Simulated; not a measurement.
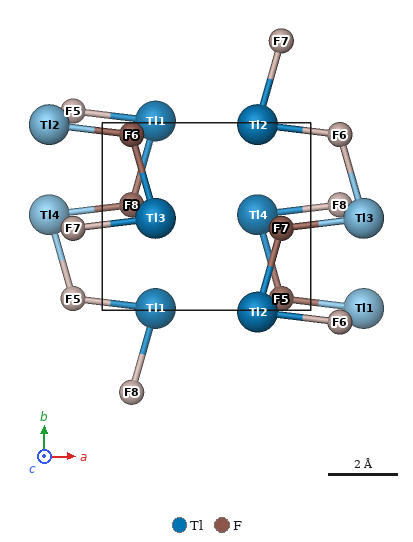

**Figure 1.** The input geometry (ball-and-stick view of the cell of the calculation, along the c axis; neighbours outside the cell are drawn fainter; atoms are numbered from 1 in the order of the input).

# Single-point calculation of TlF

The run: single-point calculation of TlF (Pbcm, 8 atoms in the cell). Method and program: DFT PBEsol, scalar-relativistic, plane waves, PAW; levels and slopes on a dense k mesh at the converged density, no spin polarisation.

The structure derives from an entry of the Crystallography Open Database. Figures and captions count atoms from 1; the log counts them from 0 in places.

**Input file**
```yaml
crystal:
  lattice:
    - [6.09556, 0.0, 0.0]
    - [0.0, 5.4886, 0.0]
    - [0.0, 0.0, 5.183]
  atoms:
    - { symbol: Tl, position: [0.255, 0.0096, 0.25] }
    - { symbol: Tl, position: [0.745, 0.9904, 0.75] }
    - { symbol: Tl, position: [0.255, 0.4904, 0.75] }
    - { symbol: Tl, position: [0.745, 0.5096, 0.25] }
    - { symbol: F, position: [0.8593, 0.0628, 0.25] }
    - { symbol: F, position: [0.1407, 0.9372, 0.75] }
    - { symbol: F, position: [0.8593, 0.4372, 0.75] }
    - { symbol: F, position: [0.1407, 0.5628, 0.25] }
basis:
  ecutwfc: 420
kpoints:
  mp_grid: { grid: [8, 8, 8] }
hamiltonian:
  xc: pbesol
  pseudopotentials: { kind: paw }
scf:
  occupations: { method: gaussian, width: 0.05 }
output:
  forces: true
  eigenvalues: true
  eigenstates:
    nscf_kmesh: { grid: [18, 18, 20] }
    top_band: c6
    de_dk: true
    localisation: true
  stress: true
checkpoint:
  write: ck
  compress: false
  write_wavefunctions: false
  write_every: 100000
```

Command:
```bash
dft run input.yaml --threads 2 --pin off --max-ram 5120MiB --backend cpu --events-out ev --progress --plain --runs-dir out
```

**The program's output**
```
Engine: dft, aarch64-unknown-linux-gnu
Pseudopotentials: kind: paw
Pseudopotential: Tl, paw, valence charge 13, recommended cutoff 420 eV (normal), Tl.paw
Pseudopotential: F, paw, valence charge 7, recommended cutoff 420 eV (normal), F.paw
Functional definition: PBEsol
  exchange = pbesol_x
  correlation = pbesol_c
Crystal: 8 atoms, lattice volume = 173.403 Å³
Basis set: ecut = 420 eV, 3395 PW (Γ), exchange–correlation on 90×80×72 points (8 copies of the dense FFT grid, shifted against one another)
Bands: 48, of which v1, the nominal top of the filled ones, is band 40 counted from 1 (39 counted from 0)
Symmetry: 8 space group operations
Space group: Pbcm (ITA 57), of the structure as read, at distance tolerance 5.6e-5 Å
k-points: 125 of 512
Non-local potential: Tl, projectors of the file, l = 0: 2, l = 1: 2, l = 2: 2, l = 3: 1
Non-local potential: F, projectors of the file, l = 0: 2, l = 1: 2, l = 2: 1
PAW form: soft (Blöchl's): semilocal exchange-correlation on the pseudo side does not see the compensation charge
PAW frozen core: Tl, regenerated for the run's functional, and the local potential with it (the file was generated under x = pbe(κ = 0.804, μ = 0.2195149727645171), c = pbe(β = 0.06672455060314922))
PAW frozen core: F, regenerated for the run's functional, and the local potential with it (the file was generated under x = pbe(κ = 0.804, μ = 0.2195149727645171), c = pbe(β = 0.06672455060314922))
PAW one-centre angular grid: Tl, 590 points (default); XC on 64 Gauss nodes
PAW one-centre angular grid: F, 110 points (default); XC on 64 Gauss nodes
Initial density: superposition of atomic densities (neutral atoms: chi_scale 0, normalization atom), corrected by the library's trained network
Initial wavefunctions: pseudopotential atomic-orbital guess
Functional: x = pbesol(κ = 0.804, μ = 0.12345679012345678), c = pbesol(β = 0.046)
SCF iter   1: F=—  HF=-48386.572977 eV  |F-HF|=—  |Δ(HF+E_count)|=         —  Δρ=1.27e-2  dr2=2.04e-1  ethr=1.77e-3  ⟨swp⟩=6.2  Hψ=20998  notcnv=0
preconditioner: auto → Resta (q_TF=auto, 2.398 Å⁻¹)  ε∞=4.8  [insulator: Δε(μ)=2.790 eV  Ē_g=12.981 eV  σ=0.050 eV  W_gap=1.00  n_scr=38 (ndim 8)  ℏωp=25.2 eV  f_vac=0.017  D(μ)=0.00/eV (n_scr^D=0)  ε∞_Penn≈4.8]
SCF iter   2: F=—  HF=-48386.530376 eV  |F-HF|=—  |Δ(HF+E_count)|=   4.26e-2  Δρ=4.22e-3  dr2=1.76e-2  ethr=2.54e-4  ⟨swp⟩=2.0  Hψ=12611  notcnv=0  defer=397
SCF iter   3: F=—  HF=-48386.526769 eV  |F-HF|=—  |Δ(HF+E_count)|=   3.61e-3  Δρ=9.58e-4  dr2=1.73e-3  ethr=2.21e-5  ⟨swp⟩=2.0  Hψ=11071  notcnv=0  defer=397
SCF iter   4: F=—  HF=-48386.526940 eV  |F-HF|=—  |Δ(HF+E_count)|=   1.70e-4  Δρ=2.43e-4  dr2=1.02e-4  ethr=2.16e-6  ⟨swp⟩=2.1  Hψ=9650  notcnv=0  defer=397
SCF iter   5: F=—  HF=-48386.527016 eV  |F-HF|=—  |Δ(HF+E_count)|=   7.59e-5  Δρ=4.70e-5  dr2=3.94e-6  ethr=1.28e-7  ⟨swp⟩=2.0  Hψ=7603  notcnv=0  defer=397
SCF iter   6: F=—  HF=-48386.527028 eV  |F-HF|=—  |Δ(HF+E_count)|=   1.22e-5  Δρ=1.21e-5  dr2=3.94e-7  ethr=4.93e-9  ⟨swp⟩=2.0  Hψ=10061  notcnv=0  defer=397
SCF iter   7: F=—  HF=-48386.527028 eV  |F-HF|=—  |Δ(HF+E_count)|=   3.33e-7  Δρ=2.71e-6  dr2=1.75e-8  ethr=4.93e-10  ⟨swp⟩=2.0  Hψ=10019  notcnv=0  defer=397
SCF iter   8: F=—  HF=-48386.527028 eV  |F-HF|=—  |Δ(HF+E_count)|=   1.40e-8  Δρ=6.20e-7  dr2=7.56e-10  ethr=2.18e-11  ⟨swp⟩=2.0  Hψ=10103  notcnv=0  defer=397
SCF iter   9: F=—  HF=-48386.527028 eV  |F-HF|=—  |Δ(HF+E_count)|=  7.93e-10  Δρ=1.16e-7  dr2=2.52e-11  ethr=1.00e-12  ⟨swp⟩=2.0  Hψ=7603  notcnv=0  defer=397
SCF iter  10: F=-48386.527028 eV  HF=-48386.527028 eV  |F-HF|=7.28e-12  |Δ(HF+E_count)|=  2.18e-11  Δρ=2.30e-8  dr2=8.18e-13  ethr=1.00e-12  ⟨swp⟩=9.6  Hψ=28359  notcnv=0
SCF 1 converged in 10 iterations: F = -48386.527028 eV  dr2 = 8.18e-13
  greatest PAW one-centre occupation: 0.969 electrons in one spin orbital (limit 2), on the Tl atom at site 1 (counted from 0), in its partial waves of l = 2
```

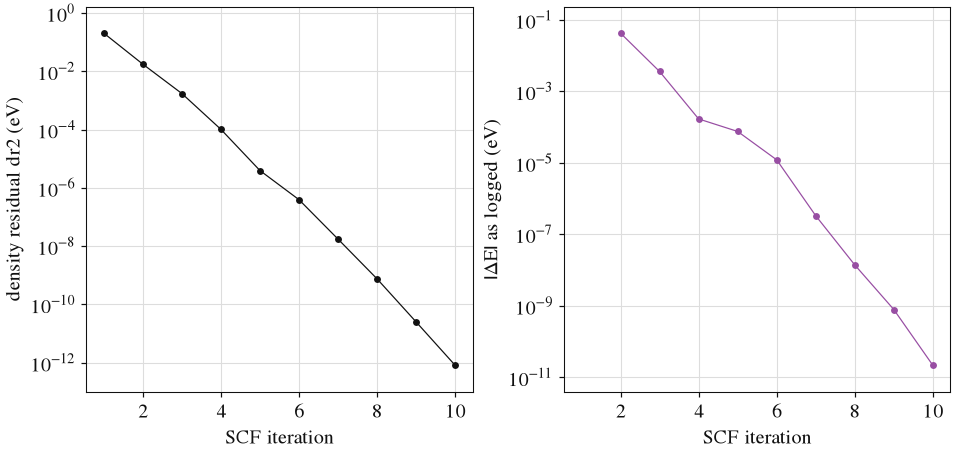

**Figure 2.** Convergence of the self-consistent field: density residual dr2 and size of the energy change against the SCF iteration. The residual falls at every step.

```
NSCF: frozen V_eff on 1100 k-points
SCF converged after 10 iterations
Free energy (F): -48386.527028 eV
Harris-Foulkes:  -48386.527028 eV  (|F-HF|=7.28e-12)
Internal energy: -48386.527028 eV  (E = F + TS)
E sigma→0 (E₀):  -48386.527028 eV
Fermi energy:    6.169007 eV
--- Per-component energies (eV) ---
  E_band       = -211.237822
  E_kinetic    = 2150.252836
  E_local      = -6490.054574  (includes V_loc(G=0)·N_el)
  E_nonlocal   = 1575.108324
  E_hartree    = 2437.042013
  E_xc         = -1229.158548
  E_vxc        = -972.601465  (∫ρ·V_xc dr)
  E_paw        = -40838.246080  (= ΣΔE_a)
  E_vpaw       = -1348.035185  (= ΣTr[D̂ρ^β])
  E_aug_tail   = 0.008183  (compensation charges beyond the density's cutoff)
  E_ewald      = -5991.802013
  E_core_change = 0.322831  (= ΣΔE_core)
  E_smearing   = -0.000000  (= −TS)
  E_closure    = 0.000000  (closes the sum)
  Σ components = -48386.527028   (vs F -48386.527028, Δ=0.00e0)
--- Forces (eV/Å), atoms counted from 1 ---
  atom   1  Tl    -0.06335102    -0.05287225     0.00000000
  atom   2  Tl     0.06335102     0.05287225     0.00000000
  atom   3  Tl    -0.06335102     0.05287225     0.00000000
  atom   4  Tl     0.06335102    -0.05287225     0.00000000
  atom   5  F     -0.04863182     0.03026555     0.00000000
  atom   6  F      0.04863182    -0.03026555     0.00000000
  atom   7  F     -0.04863182    -0.03026555     0.00000000
  atom   8  F      0.04863182     0.03026555     0.00000000
  max |Σ_I F_I| component: 2.08e-17 eV/Å
--- Stress (GPa, compression-positive) ---
       -0.455714       0.000000       0.000000
        0.000000      -0.952196       0.000000
        0.000000       0.000000      -1.210899
  P = ⅓ Tr σ = -0.8729 GPa (-8.729 kbar)
--- Band table (eV; the first three rows and the last of 125) ---
  k-point 0: bands = ["-16.0057", "-15.8271", "-15.8111", "-15.8030", "-4.2696", "-4.2227", "-4.2108", "-4.1910", "-4.1647", "-4.0856", "-4.0831", "-4.0327", "-4.0003", "-3.9756", "-3.9559", "-3.9391", "-3.9330", "-3.9307", "-3.9299", "-3.9111", "-3.8890", "-3.8816", "-3.8529", "-3.8524", "0.3309", "0.5999", "1.2855", "1.4407", "1.6057", "1.7311", "1.8418", "2.3044", "2.3592", "2.5197", "2.5298", "2.7174", "2.8221", "4.0115", "4.1666", "4.4915", "8.7140", "8.8275", "9.1535", "11.0243", "11.1822", "11.8944", "12.4872", "12.7322"]
  k-point 1: bands = ["-15.9974", "-15.8251", "-15.8176", "-15.8028", "-4.2561", "-4.2116", "-4.2048", "-4.1807", "-4.1577", "-4.0897", "-4.0782", "-4.0334", "-4.0099", "-3.9850", "-3.9586", "-3.9473", "-3.9428", "-3.9359", "-3.9299", "-3.9051", "-3.8944", "-3.8917", "-3.8651", "-3.8638", "0.3309", "0.5499", "1.1245", "1.1577", "1.6317", "1.8295", "1.9906", "2.3876", "2.4014", "2.4987", "2.5979", "2.7066", "2.9617", "4.0965", "4.1223", "4.5197", "8.8121", "8.9000", "9.2372", "10.9630", "11.1119", "11.9914", "12.3013", "12.3818"]
  k-point 2: bands = ["-15.9742", "-15.8364", "-15.8199", "-15.8028", "-4.2168", "-4.1881", "-4.1802", "-4.1497", "-4.1374", "-4.0995", "-4.0627", "-4.0352", "-4.0302", "-4.0084", "-3.9872", "-3.9706", "-3.9502", "-3.9485", "-3.9371", "-3.9201", "-3.9000", "-3.8978", "-3.8976", "-3.8966", "0.3274", "0.4508", "0.8152", "0.8262", "1.7239", "1.8537", "2.2349", "2.3341", "2.5252", "2.6043", "2.6886", "2.7619", "3.2123", "3.9981", "4.3189", "4.5959", "9.1007", "9.1161", "9.5223", "10.5448", "11.3647", "11.7045", "11.7762", "11.8040"]
  k-point 124: bands = ["-15.8494", "-15.8494", "-15.8494", "-15.8494", "-4.1841", "-4.1841", "-4.1841", "-4.1841", "-4.1274", "-4.1274", "-4.1274", "-4.1274", "-4.0667", "-4.0667", "-4.0667", "-4.0667", "-3.9339", "-3.9339", "-3.9339", "-3.9339", "-3.9019", "-3.9019", "-3.9019", "-3.9019", "0.1145", "0.1145", "0.1145", "0.1145", "2.6586", "2.6586", "2.6586", "2.6586", "2.8732", "2.8732", "2.8732", "2.8732", "4.4973", "4.4973", "4.4973", "4.4973", "7.8083", "7.8083", "7.8083", "7.8083", "12.9317", "12.9317", "12.9317", "12.9317"]
--- Fermi surface from the table of eigenstates not read: on its mesh, or on one of the eight of every second point, the electrons fill whole bands (an insulator's do; a metal wants a denser output.eigenstates.nscf_kmesh) ---
```

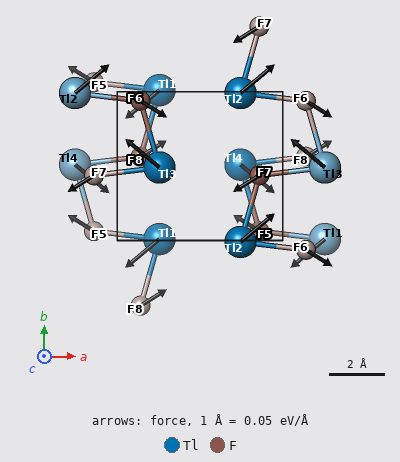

**Figure 3.** Forces on the atoms as black arrows (ball-and-stick view of the cell of the calculation, along the c axis; neighbours outside the cell are drawn fainter; atoms are numbered from 1 in the order of the input). The largest act on all 4 Tl atoms (0.08 eV/Å); all 4 F atoms (0.06 eV/Å). The geometry is not a stationary point of this energy.

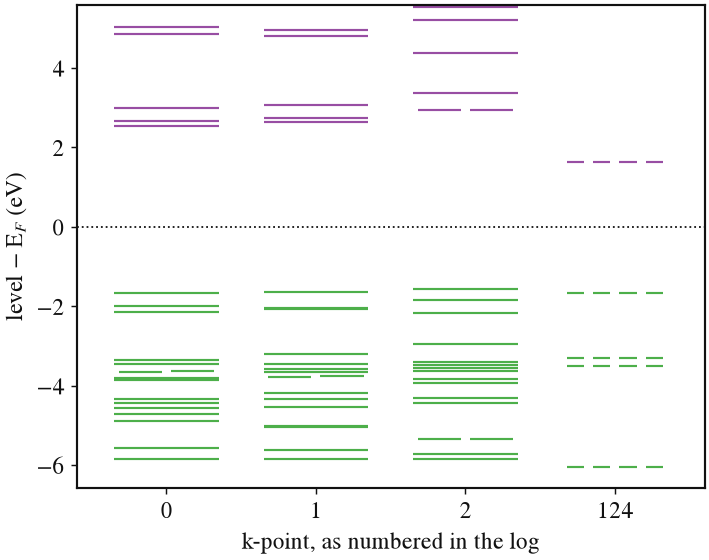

**Figure 4.** Kohn–Sham levels near the Fermi level (dotted) at the few k-points that the log prints; levels within 0.02 eV of each other stand side by side. Among these points the highest filled and lowest empty levels are 3.21 eV apart; the gap on the full mesh, 2.88 eV, has an edge at a point that isn't printed.

**Results in brief**

- outcome: converged
- space group (tolerance 0.01 Å): Pbcm (57)
- electrons treated: 80
- free energy: −48386.5270 eV
- Fermi energy: 6.169 eV
- gap on the k-point mesh: 2.88 eV
- pressure: −0.87 GPa
- largest force (length of the vector): 0.083 eV/Å
- hardware: 2 threads of Arm Neoverse N1, 98 GiB of memory available, shared host
- wall time: 7 min (CPU time 14 min)
- peak memory: 3.5 GiB

Spin–orbit coupling is left out, which matters for Tl.
